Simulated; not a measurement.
# Ga₄Sb₄H₄C: single-point calculation (part 1 of 2)

Ga₄Sb₄H₄C (slab, 26 atoms in the cell), computed with DFT PBE, scalar-relativistic, plane waves, PAW, no spin polarisation.

The structure derives from an entry of the Crystallography Open Database. It belongs to a series of runs on one base structure; here: the whole at its places in the relaxed adsorbed structure. Figures and captions count atoms from 1; the log counts them from 0 in places.

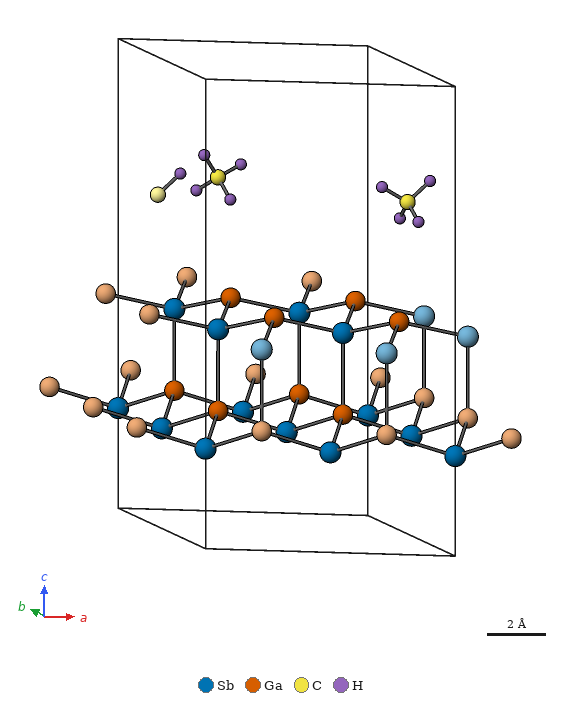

**Figure 1.** The structure (ball-and-stick view of the cell of the calculation, with the vacuum cut short, seen slightly off an axis; neighbours outside the cell are drawn fainter).

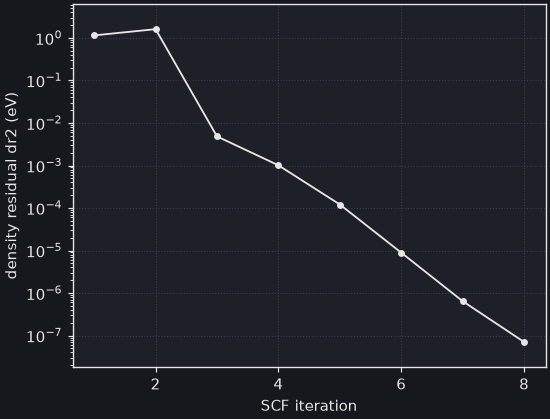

**Figure 2.** Convergence of the self-consistent field: density residual dr2 against the SCF iteration. The residual falls almost steadily, with no more than small rises.

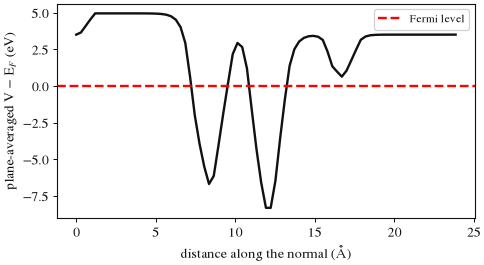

**Figure 3.** Plane average of the electrostatic potential energy of an electron across the cell, from the Fermi level. The vacuum level lies 3.51 eV above the Fermi level on the upper side and 4.96 eV on the lower.

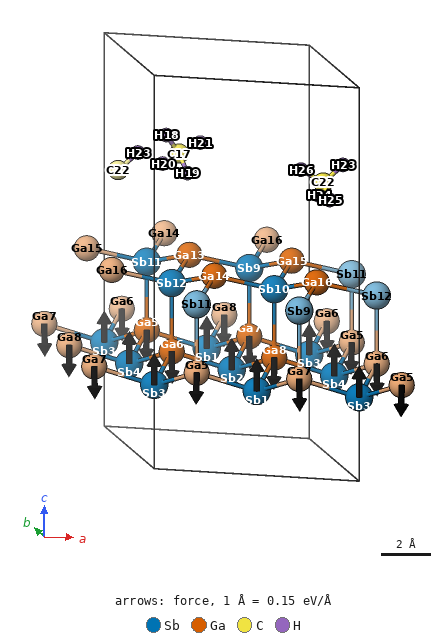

**Figure 4.** Forces on the atoms as black arrows (ball-and-stick view of the cell of the calculation, with the vacuum cut short, seen slightly off an axis; neighbours outside the cell are drawn fainter; atoms are numbered from 1 in the order of the input); the smallest are left out. The largest act on Ga7 (0.21 eV/Å); Sb1, Sb4 (0.21 eV/Å); Ga5, Ga6, Ga8 (0.21 eV/Å); Sb2, Sb3 (0.20 eV/Å). The geometry is not a stationary point of this energy.

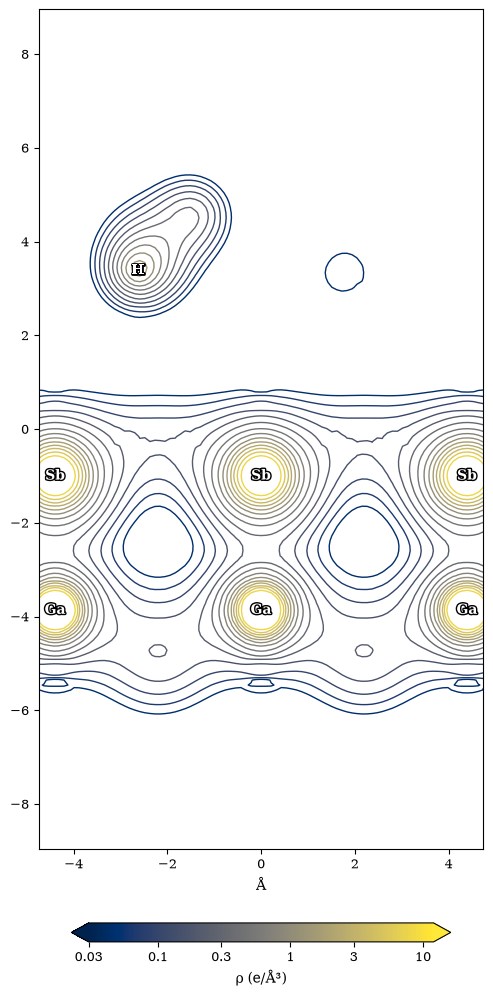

**Figure 5.** Valence pseudo-density on the (11̄0) plane of the calculation cell, a cut from vacuum to vacuum. The section cuts through Ga, Sb and H sites. Ga–Sb (2.87 Å): the density is about 0.26 e/Å³ at the midpoint. The density dies away to nearly zero in the vacuum. In a PAW calculation such maps are meaningful between the atoms, not at the nuclei.

The input that produced these results follows, with the program's output.

Input:
```yaml
crystal:
  lattice:
    - [8.7876985899, 0.0, 0.0]
    - [-4.3938492949, 7.6103702196, 0.0]
    - [0.0, 0.0, 24.156953658]
  atoms:
    - { symbol: Sb, position: [0.5, 0.0, 0.3311675849] }
    - { symbol: Sb, position: [0.5, 0.5, 0.3311675849] }
    - { symbol: Sb, position: [0.0, 0.0, 0.3311675849] }
    - { symbol: Sb, position: [0.0, 0.5, 0.3311675849] }
    - { symbol: Ga, position: [0.1666666667, 0.8333333333, 0.368295227] }
    - { symbol: Ga, position: [0.1666666667, 0.3333333333, 0.368295227] }
    - { symbol: Ga, position: [0.6666666667, 0.8333333333, 0.368295227] }
    - { symbol: Ga, position: [0.6666666667, 0.3333333333, 0.368295227] }
    - { symbol: Sb, position: [0.6670154797, 0.833289671, 0.4870436729] }
    - { symbol: Sb, position: [0.6668309322, 0.3335050106, 0.4871300669] }
    - { symbol: Sb, position: [0.1666479685, 0.8335722988, 0.4871224715] }
    - { symbol: Sb, position: [0.1670027486, 0.3334143414, 0.4870866241] }
    - { symbol: Ga, position: [0.3336193793, 0.6669222707, 0.5151308789] }
    - { symbol: Ga, position: [0.333574097, 0.1668686423, 0.5156792347] }
    - { symbol: Ga, position: [0.8334233913, 0.6667013972, 0.5157476336] }
    - { symbol: Ga, position: [0.8335735458, 0.1666336806, 0.5151441916] }
    - { symbol: C, position: [0.2861331736, 0.6760976645, 0.6895175162] }
    - { symbol: H, position: [0.2059550781, 0.6037257464, 0.7253440892] }
    - { symbol: H, position: [0.3039992896, 0.5857484293, 0.6625926416] }
    - { symbol: H, position: [0.2198116203, 0.7336074084, 0.6664276453] }
    - { symbol: H, position: [0.4147187287, 0.7810128104, 0.7035954935] }
    - { symbol: C, position: [0.8582118064, 1.1405056955, 0.6912257635] }
    - { symbol: H, position: [0.9708351673, 1.205746967, 0.7193162162] }
    - { symbol: H, position: [0.8609406726, 1.2368534311, 0.6618347778] }
    - { symbol: H, position: [0.8650912637, 1.0360570636, 0.6685536285] }
    - { symbol: H, position: [0.7359872035, 1.0837233287, 0.7151452011] }
basis:
  ecutwfc: 420
kpoints:
  mp_grid: { grid: [3, 3, 1] }
hamiltonian:
  xc: pbe
scf:
  occupations: { method: gaussian, width: 0.1 }
output:
  forces: true
  eigenvalues: true
  write_density: true
  volumetric_format: npy
efield:
  axis: 3
  dipole_correction: true
  ramp_width: 0.04
```

Run as:
```bash
dft run input.yaml --threads 4 --pin off --max-ram 10240MiB --backend cpu --events-out ev --progress --plain --runs-dir out
```

Log:
```
Engine: dft, aarch64-unknown-linux-gnu
Pseudopotentials: kind: paw
Pseudopotential: Sb, paw, valence charge 15, recommended cutoff 420 eV (normal), Sb.paw
Pseudopotential: Ga, paw, valence charge 13, recommended cutoff 420 eV (normal), Ga.paw
Pseudopotential: C, paw, valence charge 4, recommended cutoff 420 eV (normal), C.paw
Pseudopotential: H, paw, valence charge 1, recommended cutoff 420 eV (normal), H.paw
Functional definition: PBE
  parameter kappa = 0.804
  parameter beta = 0.06672455060314922
  exchange = pbe_x(kappa = kappa, mu = beta*pi^2/3)
  correlation = pbe_c(beta = beta)
Crystal: 26 atoms, lattice volume = 1615.560 Å³
Basis set: ecut = 420 eV, 31587 PW (Γ), exchange–correlation on 120×120×324 points (8 copies of the dense FFT grid, shifted against one another)
Bands: 146, of which v1, the nominal top of the filled ones, is band 120 counted from 1 (119 counted from 0)
Symmetry: 1 space group operations
Space group: P1 (ITA 1), of the structure as read, at distance tolerance 1.2e-4 Å
k-points: 5 of 9 (time reversal used)
Non-local potential: Sb, projectors of the file, l = 0: 2, l = 1: 2, l = 2: 2, l = 3: 2
Non-local potential: Ga, projectors of the file, l = 0: 2, l = 1: 2, l = 2: 3, l = 3: 1
Non-local potential: C, projectors of the file, l = 0: 2, l = 1: 2, l = 2: 1
Non-local potential: H, projectors of the file, l = 0: 2, l = 1: 1
PAW form: soft (Blöchl's): semilocal exchange-correlation on the pseudo side does not see the compensation charge
PAW one-centre angular grid: Sb, 590 points (default); XC on 64 Gauss nodes
PAW one-centre angular grid: Ga, 590 points (default); XC on 64 Gauss nodes
PAW one-centre angular grid: C, 110 points (default); XC on 64 Gauss nodes
PAW one-centre angular grid: H, 110 points (default); XC on 64 Gauss nodes
Initial density: superposition of atomic densities (neutral atoms: chi_scale 0, normalization atom), corrected by the library's trained network
Initial wavefunctions: pseudopotential atomic-orbital guess
Functional: x = pbe(κ = 0.804, μ = 0.2195149727645171), c = pbe(β = 0.06672455060314922)
SCF iter   1: F=—  HF=-82769.269904 eV  |F-HF|=—  |Δ(HF+E_count)|=         —  Δρ=2.17e-3  dr2=1.15e0  ethr=1.77e-3  p=0.344 e·Å  D=3.85e-2 V/Å  ΔV_dip=-0.93 eV  dr2_dipole=3.58e-1  V_vac-E_F(+/−)=4.04/4.97 eV  ⟨swp⟩=8.8  Hψ=3098  notcnv=0  defer=11
efield: sawtooth ramp at fractional position 0.0083 (placed from the atoms, in the widest stretch of the axis that holds none; the zero of the levels goes with the place), width 0.0400; the density the first Hamiltonian is built on has a dipole p = 0.344 e·Å; the dipole correction subtracts the counter field D = 3.85e-2 V/Å, which shifts the + side's vacuum level by -0.93 eV against the − side's; the planar-averaged density in the ramp window peaks in size at 5.6e-5 e/Å³
preconditioner: auto → LDOS  [metal: Δε(μ)=0.089 eV  Ē_g=12.967 eV  σ=0.100 eV  W_gap=0.45  n_scr=212 (ndim 8)  ℏωp=11.7 eV  f_vac=0.610  D(μ)=2.84/eV (n_scr^D=4)  β→1.0]
SCF iter   2: F=—  HF=-82769.298848 eV  |F-HF|=—  |Δ(HF+E_count)|=   2.89e-2  Δρ=2.93e-3  dr2=1.61e0  ethr=4.79e-4  p=0.714 e·Å  D=8.00e-2 V/Å  ΔV_dip=-1.93 eV  dr2_dipole=5.75e-1  V_vac-E_F(+/−)=3.27/5.21 eV  ⟨swp⟩=2.2  Hψ=1015  notcnv=0  defer=96
SCF iter   3: F=—  HF=-82769.178369 eV  |F-HF|=—  |Δ(HF+E_count)|=   1.20e-1  Δρ=4.99e-4  dr2=4.84e-3  ethr=4.79e-4  p=0.518 e·Å  D=5.80e-2 V/Å  ΔV_dip=-1.40 eV  dr2_dipole=6.87e-4  V_vac-E_F(+/−)=3.56/4.96 eV  ⟨swp⟩=2.0  Hψ=739  notcnv=0  defer=96
SCF iter   4: F=—  HF=-82769.179785 eV  |F-HF|=—  |Δ(HF+E_count)|=   1.42e-3  Δρ=1.41e-4  dr2=1.01e-3  ethr=2.02e-6  p=0.528 e·Å  D=5.91e-2 V/Å  ΔV_dip=-1.43 eV  dr2_dipole=2.36e-4  V_vac-E_F(+/−)=3.54/4.96 eV  ⟨swp⟩=2.0  Hψ=1448  notcnv=0  defer=69
SCF iter   5: F=—  HF=-82769.179844 eV  |F-HF|=—  |Δ(HF+E_count)|=   5.87e-5  Δρ=5.96e-5  dr2=1.21e-4  ethr=4.21e-7  p=0.534 e·Å  D=5.98e-2 V/Å  ΔV_dip=-1.45 eV  dr2_dipole=1.16e-5  V_vac-E_F(+/−)=3.51/4.96 eV  ⟨swp⟩=2.6  Hψ=1123  notcnv=0  defer=69
SCF iter   6: F=—  HF=-82769.179856 eV  |F-HF|=—  |Δ(HF+E_count)|=   1.14e-5  Δρ=1.97e-5  dr2=8.90e-6  ethr=5.05e-8  p=0.536 e·Å  D=6.00e-2 V/Å  ΔV_dip=-1.45 eV  dr2_dipole=2.48e-8  V_vac-E_F(+/−)=3.51/4.96 eV  ⟨swp⟩=2.0  Hψ=957  notcnv=0  defer=69
SCF iter   7: F=—  HF=-82769.180197 eV  |F-HF|=—  |Δ(HF+E_count)|=   3.41e-4  Δρ=5.99e-6  dr2=6.43e-7  ethr=3.71e-9  p=0.536 e·Å  D=6.00e-2 V/Å  ΔV_dip=-1.45 eV  dr2_dipole=2.65e-8  V_vac-E_F(+/−)=3.51/4.96 eV  ⟨swp⟩=2.0  Hψ=958  notcnv=0  defer=69
SCF iter   8: F=-82769.180199 eV  HF=-82769.180199 eV  |F-HF|=1.93e-7  |Δ(HF+E_count)|=   2.34e-6  Δρ=2.13e-6  dr2=7.05e-8  ethr=4.17e-11  p=0.536 e·Å  D=6.00e-2 V/Å  ΔV_dip=-1.45 eV  dr2_dipole=1.50e-10  V_vac-E_F(+/−)=3.51/4.96 eV  ⟨swp⟩=16.4  Hψ=4041  notcnv=0
SCF 1 converged in 8 iterations: F = -82769.180199 eV  dr2 = 7.05e-8
  greatest PAW one-centre occupation: 0.995 electrons in one spin orbital (limit 2), on the Sb atom at site 9 (counted from 0), in its partial waves of l = 2
SCF converged after 8 iterations
Free energy (F): -82769.180199 eV
Harris-Foulkes:  -82769.180199 eV  (|F-HF|=1.93e-7)
Internal energy: -82769.166567 eV  (E = F + TS)
E sigma→0 (E₀):  -82769.173383 eV
Entropy (-TS):   -0.013632 eV (-0.524 meV/atom)
Fermi energy:    -0.495507 eV
Dipole field:    D = 0.060041 V/Å  (p = 0.536058 e·Å, saw-weighted, corrected)
Work function:   Φ+ = 3.5081 eV   Φ− = 4.9585 eV
Levels:          The Fermi level and band energies are counted from a zero that moves with the ramp; work functions are not
--- Per-component energies (eV) ---
  E_band       = -4040.288936
  E_kinetic    = 2860.222171
  E_local      = -172156.740119  (includes V_loc(G=0)·N_el)
  E_nonlocal   = 6352.667821
  E_hartree    = 83775.758366
  E_xc         = -1819.454155
  E_vxc        = -1431.824591  (∫ρ·V_xc dr)
  E_paw        = -52705.259105  (= ΣΔE_a)
  E_vpaw       = -7246.149209  (= ΣTr[D̂ρ^β])
  E_aug_tail   = -0.012054  (compensation charges beyond the density's cutoff)
  E_efield     = 0.016093  (sawtooth field / dipole correction)
  E_vefield    = 30.035979  (∫n·V_field dr)
  E_ewald      = 50923.634415
  E_smearing   = -0.013632  (= −TS)
  E_closure    = 0.000000  (closes the sum)
  Σ components = -82769.180199   (vs F -82769.180199, Δ=0.00e0)
```

The PBE single point behind this (26 atoms in its input) needed 46 s of wall time on 4 threads of Arm Neoverse V1, with a peak memory of 4.1 GiB. The host was shared, and the program was a development build.
